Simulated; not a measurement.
**Al16In15Sb32Mo: geometry relaxation (part 1 of 4)**

System: Al16In15Sb32Mo (defect cell, 64 atoms in the cell).
Method: DFT PBE, scalar-relativistic, plane waves, PAW, spin-polarised.

The structure derives from a Materials Project entry.

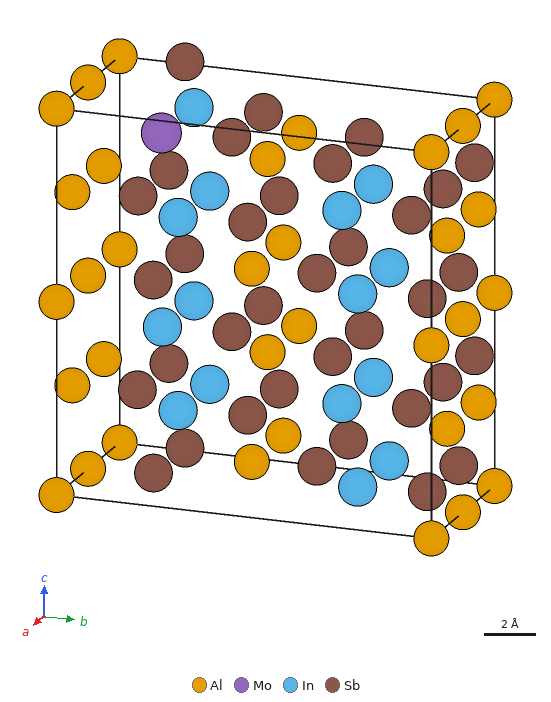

The input geometry (spheres-only view of the cell of the calculation, seen slightly off an axis).

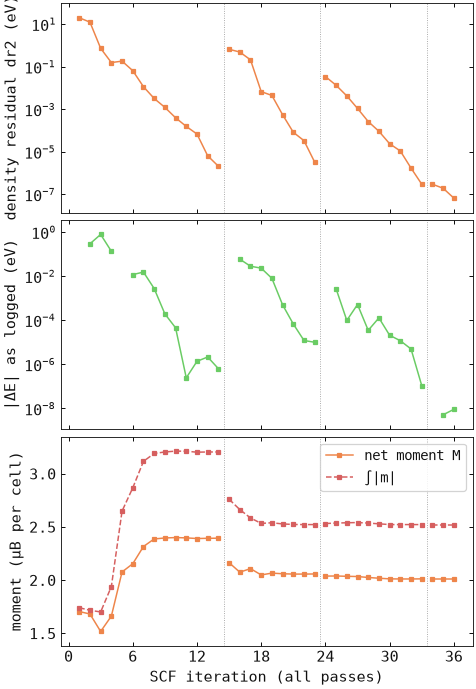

Convergence of the self-consistent field: density residual dr2, size of the energy change and magnetic moment against the SCF iteration. The dotted lines part the SCF passes of the relaxation: geometry steps, rejected trials and re-solves on a re-selected basis. The passes take 14, 9, 10 and 3 iterations. The net moment goes from 1.7 to 2.0 μB per cell.

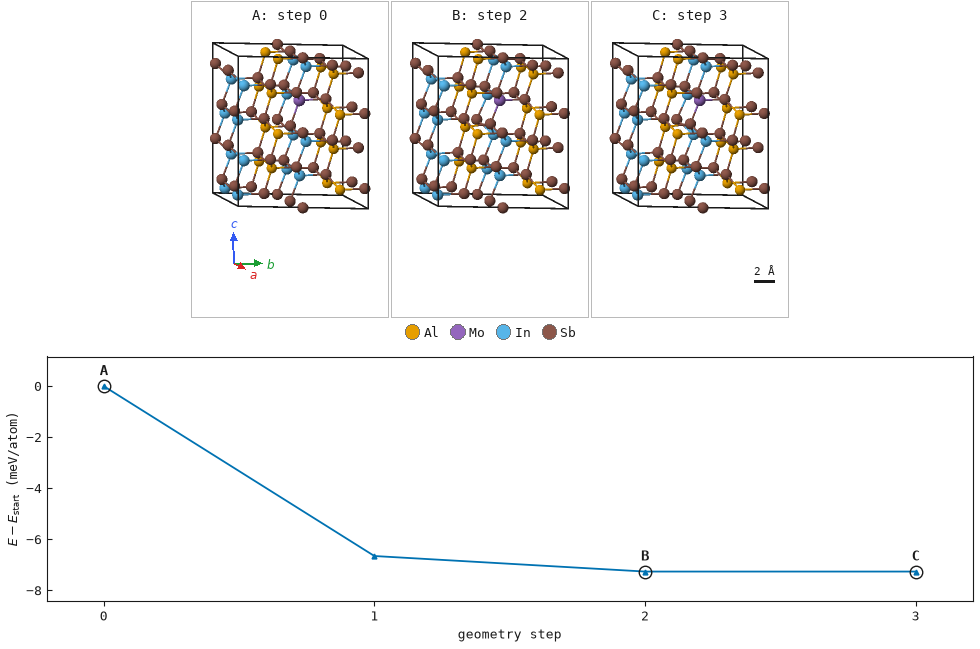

Frames of the relaxation (ball-and-stick view of the cell of the calculation (origin shifted), seen slightly off an axis) above the curves, on which the letters mark them (the first geometry is step 0 here and step 1 in the log).

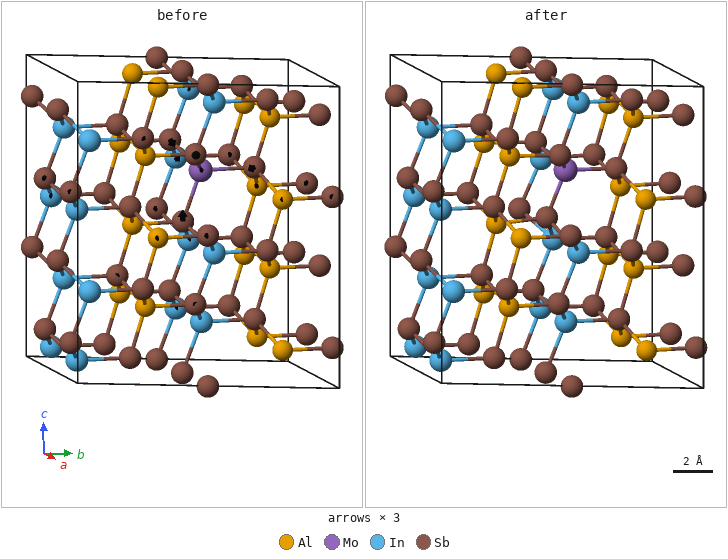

Before (left) and after (right) the relaxation, at one scale (ball-and-stick view of the cell of the calculation (origin shifted), seen slightly off an axis). The black arrows give the displacements, magnified 3 times. After 3 geometry steps the energy has fallen by 7.3 meV per atom. Largest force component: 1 eV/Å at the start, 0.048 eV/Å at the end. Sb38 moves most: 0.21 Å. By element the largest moves are Sb 0.21 Å, In 0.11 Å, Al 0.06 Å, Mo 0.06 Å. The lattice vectors keep their values. Among the contacts that change: Mo17–Sb49 2.899 → 2.714 Å, Mo17–Sb38 2.802 → 2.639 Å, Mo17–Sb47 2.778 → 2.634 Å, Mo17–Sb48 2.764 → 2.636 Å. Among the angles that change: Al3–Sb38–Mo17 110.6° → 116.8°, In19–Sb38–In21 107.3° → 101.9°, Sb36–In18–Sb50 111.4° → 116.2°. (Atoms are counted from 1 in the order of the input.)

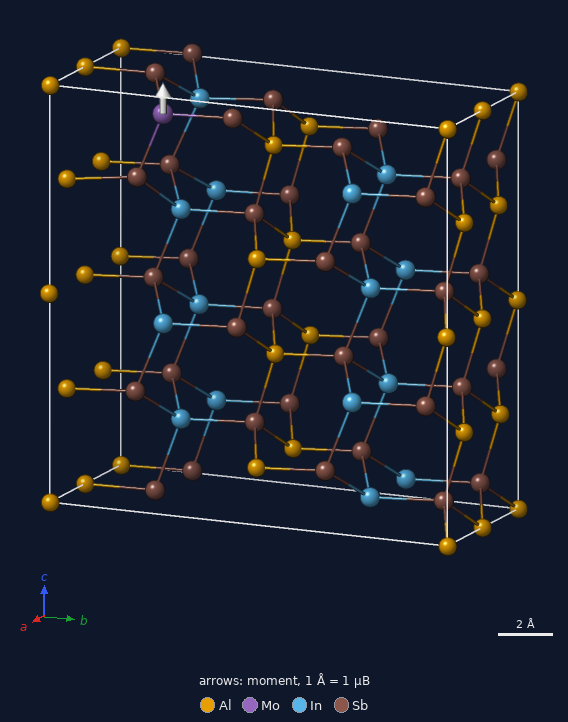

Magnetic moments of the sites as white arrows (ball-and-stick view of the cell of the calculation, seen slightly off an axis); small moments hardly show. The run is collinear, so the axis drawn is arbitrary. Site moments: Mo17 (1.20 μB). They are counted near the atoms and needn't add up to the moment of the cell. Atoms are counted from 1 in the order of the input.

The input that produced these results follows, with the program's output.

### Input file
```yaml
crystal:
  lattice:
    - [4.552476, 7.885119, 0.0]
    - [0.0, -2.628373, -14.805844]
    - [-13.657429, 7.88512, -1.0e-06]
  atoms:
    - { symbol: Al, position: [0.999889, 0.999557, 0.999963] }
    - { symbol: Al, position: [0.499889, 0.999557, 0.999963] }
    - { symbol: Al, position: [0.749889, 0.999557, 0.749963] }
    - { symbol: Al, position: [0.624889, 0.499557, 0.874963] }
    - { symbol: Al, position: [0.24989, 0.999559, 0.749963] }
    - { symbol: Al, position: [0.12489, 0.499559, 0.874963] }
    - { symbol: Al, position: [0.499889, 0.999557, 0.499963] }
    - { symbol: Al, position: [0.374889, 0.499557, 0.624963] }
    - { symbol: Al, position: [0.999889, 0.999557, 0.499963] }
    - { symbol: Al, position: [0.874889, 0.499557, 0.624963] }
    - { symbol: Al, position: [0.24989, 0.999559, 0.249963] }
    - { symbol: Al, position: [0.124889, 0.499557, 0.374963] }
    - { symbol: Al, position: [0.749889, 0.999557, 0.249963] }
    - { symbol: Al, position: [0.624889, 0.499557, 0.374963] }
    - { symbol: Al, position: [0.874889, 0.499557, 0.124963] }
    - { symbol: Al, position: [0.374889, 0.499557, 0.124963] }
    - { symbol: Mo, position: [0.8126473782, 0.2476508853, 0.9395080904], spin: 0.5 }
    - { symbol: In, position: [0.312623, 0.250491, 0.937541] }
    - { symbol: In, position: [0.562623, 0.250491, 0.687541] }
    - { symbol: In, position: [0.437623, 0.750491, 0.812541] }
    - { symbol: In, position: [0.062623, 0.250491, 0.687541] }
    - { symbol: In, position: [0.937622, 0.750489, 0.812541] }
    - { symbol: In, position: [0.312622, 0.250489, 0.437541] }
    - { symbol: In, position: [0.187623, 0.750491, 0.562541] }
    - { symbol: In, position: [0.812623, 0.250491, 0.437541] }
    - { symbol: In, position: [0.687623, 0.750491, 0.562541] }
    - { symbol: In, position: [0.062622, 0.250489, 0.187541] }
    - { symbol: In, position: [0.937622, 0.750489, 0.312541] }
    - { symbol: In, position: [0.562623, 0.250491, 0.187541] }
    - { symbol: In, position: [0.437623, 0.750491, 0.312541] }
    - { symbol: In, position: [0.687623, 0.750491, 0.062541] }
    - { symbol: In, position: [0.187623, 0.750491, 0.062541] }
    - { symbol: Sb, position: [0.670212, 0.680848, 0.890071] }
    - { symbol: Sb, position: [0.170212, 0.680848, 0.890071] }
    - { symbol: Sb, position: [0.420212, 0.680848, 0.640071] }
    - { symbol: Sb, position: [0.295212, 0.180848, 0.765071] }
    - { symbol: Sb, position: [0.920212, 0.680848, 0.640071] }
    - { symbol: Sb, position: [0.7972894866, 0.1830033953, 0.7671212701], spin: 0.5 }
    - { symbol: Sb, position: [0.170212, 0.680848, 0.390071] }
    - { symbol: Sb, position: [0.045212, 0.180848, 0.515071] }
    - { symbol: Sb, position: [0.670212, 0.680848, 0.390071] }
    - { symbol: Sb, position: [0.545212, 0.180848, 0.515071] }
    - { symbol: Sb, position: [0.920212, 0.680848, 0.140071] }
    - { symbol: Sb, position: [0.795212, 0.180848, 0.265071] }
    - { symbol: Sb, position: [0.420212, 0.680848, 0.140071] }
    - { symbol: Sb, position: [0.295212, 0.180848, 0.265071] }
    - { symbol: Sb, position: [0.5482047629, 0.1822083201, 0.0161291342], spin: 0.5 }
    - { symbol: Sb, position: [0.0458491626, 0.1816613616, 0.0120734549], spin: 0.5 }
    - { symbol: Sb, position: [0.8575243674, 0.4434462666, 0.9566394906], spin: 0.5 }
    - { symbol: Sb, position: [0.361026, 0.444103, 0.953675] }
    - { symbol: Sb, position: [0.611026, 0.444103, 0.703675] }
    - { symbol: Sb, position: [0.486026, 0.944104, 0.828675] }
    - { symbol: Sb, position: [0.111026, 0.444103, 0.703675] }
    - { symbol: Sb, position: [0.986026, 0.944104, 0.828675] }
    - { symbol: Sb, position: [0.361026, 0.444103, 0.453675] }
    - { symbol: Sb, position: [0.236026, 0.944104, 0.578675] }
    - { symbol: Sb, position: [0.861026, 0.444103, 0.453675] }
    - { symbol: Sb, position: [0.736026, 0.944104, 0.578675] }
    - { symbol: Sb, position: [0.111026, 0.444103, 0.203675] }
    - { symbol: Sb, position: [0.986026, 0.944104, 0.328675] }
    - { symbol: Sb, position: [0.611026, 0.444103, 0.203675] }
    - { symbol: Sb, position: [0.486026, 0.944104, 0.328675] }
    - { symbol: Sb, position: [0.736026, 0.944104, 0.078675] }
    - { symbol: Sb, position: [0.236026, 0.944104, 0.078675] }
magnetization:
  spin_polarized: true
basis:
  ecutwfc: 420
  fft_grid_basis: typed
kpoints:
  mp_grid: { grid: [1, 1, 1] }
hamiltonian:
  xc: pbe
  pseudopotentials: { kind: paw }
scf:
  occupations: { method: gaussian, width: 0.05 }
output:
  forces: true
  stress: false
  eigenvalues: false
  bader: false
  write_density: false
  volumetric_format: npy
  populations: true
relax:
  adjacent_minimum: "off"
  max_steps: 30
  f_tol: 0.05
```

Launch command:
```bash
dft run input.yaml --threads 8 --pin off --max-ram 16384MiB --backend cpu --events-out ev --progress --plain --runs-dir out
```

### Output
```
settings of this run that can trade accuracy for cost: output.eigenvalues: false. Do not mix this run's numbers with those of runs without the same settings; the input reference describes each key
Engine: dft, aarch64-unknown-linux-gnu
Pseudopotentials: kind: paw
Pseudopotential: Al, paw, valence charge 3, recommended cutoff 420 eV (normal), Al.paw
Pseudopotential: Mo, paw, valence charge 14, recommended cutoff 420 eV (normal), Mo.paw
Pseudopotential: In, paw, valence charge 13, recommended cutoff 420 eV (normal), In.paw
Pseudopotential: Sb, paw, valence charge 15, recommended cutoff 420 eV (normal), Sb.paw
Functional definition: PBE
  parameter kappa = 0.804
  parameter beta = 0.06672455060314922
  exchange = pbe_x(kappa = kappa, mu = beta*pi^2/3)
  correlation = pbe_c(beta = beta)
Crystal: 64 atoms, lattice volume = 2125.931 Å³
Basis set: ecut = 420 eV, 41609 PW (Γ), exchange–correlation on 128×216×216 points (8 copies of the dense FFT grid, shifted against one another)
Bands: 444, of which v1, the nominal top of the filled ones, is band 369 counted from 1 (368 counted from 0)
Symmetry: 1 space group operations
Space group: P1 (ITA 1), of the structure as read, at distance tolerance 1.3e-4 Å
Magnetic group: BNS 1.1 (UNI 1), of the structure as read, at distance tolerance 1.3e-4 Å
k-points: 1
Non-local potential: Al, projectors of the file, l = 0: 2, l = 1: 2, l = 2: 1
Non-local potential: Mo, projectors of the file, l = 0: 3, l = 1: 2, l = 2: 2, l = 3: 1
Non-local potential: In, projectors of the file, l = 0: 2, l = 1: 2, l = 2: 2, l = 3: 2
Non-local potential: Sb, projectors of the file, l = 0: 2, l = 1: 2, l = 2: 2, l = 3: 2
PAW form: soft (Blöchl's): semilocal exchange-correlation on the pseudo side does not see the compensation charge
PAW one-centre angular grid: Al, 110 points (default); XC on 64 Gauss nodes
PAW one-centre angular grid: Mo, 590 points (default); XC on 64 Gauss nodes
PAW one-centre angular grid: In, 590 points (default); XC on 64 Gauss nodes
PAW one-centre angular grid: Sb, 590 points (default); XC on 64 Gauss nodes
Initial density: superposition of atomic densities (chi_scale 0.1, normalization cell)
Starting moments: Σ|m| = 2.5 μB on 5 of 64 sites
Initial wavefunctions: pseudopotential atomic-orbital guess
Functional: x = pbe(κ = 0.804, μ = 0.2195149727645171), c = pbe(β = 0.06672455060314922)
iter 1 solved again at ethr=2.66e-3 eV; its pass at ethr=3.10e-3 eV (dr2=1.96e1 eV) is discarded
SCF iter   1: F=—  HF=-305023.505912 eV  |F-HF|=—  |Δ(HF+E_count)|=         —  Δρ=1.34e-2 (↑1.30e-2 ↓1.34e-2)  dr2=1.96e1  dr2_m=1.30e-1  M=1.705 μB ∫|m|=1.741 μB  β_m=0.30  ethr=2.66e-3  ⟨swp⟩=1.5  Hψ=4462  notcnv=0
Mixer restart at iter 1: flushing history
preconditioner: auto → Kerker (q_TF=auto, 2.287 Å⁻¹)  [metal: Δε(μ)=0.013 eV  Ē_g=10.409 eV  σ=0.050 eV  W_gap=0.14  n_scr=430 (ndim 8)  ℏωp=16.3 eV  f_vac=0.001  D(μ)=29.86/eV (n_scr^D=144)]
spin=Collinear: Kerker preconditioning applied to the charge; magnetization (m = ρ↑ − ρ↓) channel mixes plain (no charge-response kernel on spin).
SCF iter   2: F=—  HF=-305023.219894 eV  |F-HF|=—  |Δ(HF+E_count)|=   2.86e-1  Δρ=1.06e-2 (↑1.03e-2 ↓1.06e-2)  dr2=1.22e1  dr2_m=9.24e-2  M=1.682 μB ∫|m|=1.717 μB  β_m=0.65  ethr=2.66e-3  ⟨swp⟩=2.0  Hψ=963  notcnv=0
SCF iter   3: F=—  HF=-305022.460454 eV  |F-HF|=—  |Δ(HF+E_count)|=   7.59e-1  Δρ=2.04e-3 (↑2.04e-3 ↓1.81e-3)  dr2=7.19e-1  dr2_m=9.19e-3  M=1.518 μB ∫|m|=1.701 μB  β_m=0.79  ethr=1.66e-3  ⟨swp⟩=2.5  Hψ=2321  notcnv=0  defer=73
SCF iter   4: F=—  HF=-305022.590993 eV  |F-HF|=—  |Δ(HF+E_count)|=   1.31e-1  Δρ=1.25e-3 (↑8.92e-4 ↓1.25e-3)  dr2=1.54e-1  dr2_m=7.50e-3  M=1.662 μB ∫|m|=1.940 μB  β_m=0.90  ethr=9.75e-5  ⟨swp⟩=2.0  Hψ=1343  notcnv=0  defer=138
SCF iter   5: F=—  HF=-305022.794095 eV  |F-HF|=—  |Δ(HF+E_count)|=         —  Δρ=2.40e-3 (↑1.68e-3 ↓2.40e-3)  dr2=1.80e-1  dr2_m=6.79e-2  M=2.077 μB ∫|m|=2.649 μB  β_m=0.90  ethr=2.09e-5  ⟨swp⟩=2.5  Hψ=1639  notcnv=0  defer=138
SCF iter   6: F=—  HF=-305022.805548 eV  |F-HF|=—  |Δ(HF+E_count)|=   1.15e-2  Δρ=8.19e-4 (↑8.18e-4 ↓8.19e-4)  dr2=6.41e-2  dr2_m=9.74e-3  M=2.154 μB ∫|m|=2.867 μB  β_m=0.95  ethr=2.09e-5  ⟨swp⟩=2.5  Hψ=1707  notcnv=0  defer=137
SCF iter   7: F=—  HF=-305022.820456 eV  |F-HF|=—  |Δ(HF+E_count)|=   1.49e-2  Δρ=2.91e-4 (↑2.91e-4 ↓1.90e-4)  dr2=1.13e-2  dr2_m=5.29e-4  M=2.316 μB ∫|m|=3.116 μB  β_m=0.97  ethr=8.69e-6  ⟨swp⟩=2.0  Hψ=1639  notcnv=0  defer=137
SCF iter   8: F=—  HF=-305022.823140 eV  |F-HF|=—  |Δ(HF+E_count)|=   2.68e-3  Δρ=1.03e-4 (↑1.03e-4 ↓8.61e-5)  dr2=3.17e-3  dr2_m=5.74e-5  M=2.387 μB ∫|m|=3.190 μB  β_m=0.99  ethr=1.54e-6  ⟨swp⟩=2.0  Hψ=1627  notcnv=0  defer=137
SCF iter   9: F=—  HF=-305022.823330 eV  |F-HF|=—  |Δ(HF+E_count)|=   1.90e-4  Δρ=4.41e-5 (↑3.65e-5 ↓4.41e-5)  dr2=1.21e-3  dr2_m=3.83e-6  M=2.396 μB ∫|m|=3.204 μB  β_m=0.99  ethr=4.30e-7  ⟨swp⟩=2.0  Hψ=1627  notcnv=0  defer=137
SCF iter  10: F=—  HF=-305022.823286 eV  |F-HF|=—  |Δ(HF+E_count)|=   4.44e-5  Δρ=2.86e-5 (↑2.86e-5 ↓2.81e-5)  dr2=3.93e-4  dr2_m=4.76e-6  M=2.400 μB ∫|m|=3.212 μB  β_m=0.99  ethr=1.65e-7  ⟨swp⟩=2.0  Hψ=1299  notcnv=0  defer=137
SCF iter  11: F=—  HF=-305022.823285 eV  |F-HF|=—  |Δ(HF+E_count)|=   2.39e-7  Δρ=2.74e-5 (↑2.74e-5 ↓1.85e-5)  dr2=1.54e-4  dr2_m=6.64e-6  M=2.397 μB ∫|m|=3.211 μB  β_m=0.99  ethr=5.33e-8  ⟨swp⟩=2.5  Hψ=1622  notcnv=0  defer=137
SCF iter  12: F=—  HF=-305022.823287 eV  |F-HF|=—  |Δ(HF+E_count)|=   1.34e-6  Δρ=1.30e-5 (↑1.12e-5 ↓1.30e-5)  dr2=6.77e-5  dr2_m=5.00e-7  M=2.391 μB ∫|m|=3.202 μB  β_m=1.00  ethr=2.09e-8  ⟨swp⟩=2.0  Hψ=1626  notcnv=0  defer=137
SCF iter  13: F=—  HF=-305022.823289 eV  |F-HF|=—  |Δ(HF+E_count)|=   2.11e-6  Δρ=6.48e-6 (↑6.48e-6 ↓3.94e-6)  dr2=6.42e-6  dr2_m=2.04e-7  M=2.393 μB ∫|m|=3.204 μB  β_m=1.00  ethr=9.19e-9  ⟨swp⟩=2.0  Hψ=1626  notcnv=0  defer=137
SCF iter  14: F=-305022.823289 eV  HF=-305022.823290 eV  |F-HF|=1.01e-6  |Δ(HF+E_count)|=   6.24e-7  Δρ=2.13e-6 (↑2.13e-6 ↓2.13e-6)  dr2=2.08e-6  dr2_m=4.71e-9  M=2.394 μB ∫|m|=3.204 μB  ethr=8.71e-10  ⟨swp⟩=1.0  Hψ=2523  notcnv=0
SCF 1 converged in 14 iterations: F = -305022.823289 eV  dr2 = 2.08e-6
  greatest PAW one-centre occupation: 0.999 electrons in one spin orbital (limit 2), on the Mo atom at site 16 (counted from 0), in its partial waves of l = 0
relax step   1: F+E_penalty+E_count = -305022.82328854 eV  Δ(F+E_penalty+E_count) = +0.000e0 eV  max|allowed force component| = 1.039e0 eV/Å  Δτ_max = 0.0000 Å  (14 SCF iters, dr2 threshold 6.25e-5 eV, accepted)
Initial density: handed on by an earlier stage of this run
Starting moments: Σ|m| = 2.5 μB on 5 of 64 sites; this step starts from the density that it was given
Initial wavefunctions: those handed on with the density
iter 1 solved again at ethr=7.68e-5 eV; its pass at ethr=3.10e-3 eV (dr2=5.66e-1 eV) is discarded
```

Time and hardware: the run behind this (64 atoms in its input) took 2.1 min of wall time on 8 threads of Arm Neoverse V1, with a peak memory of 4.9 GiB. The host was shared, so the time is rough. The program was a development build.
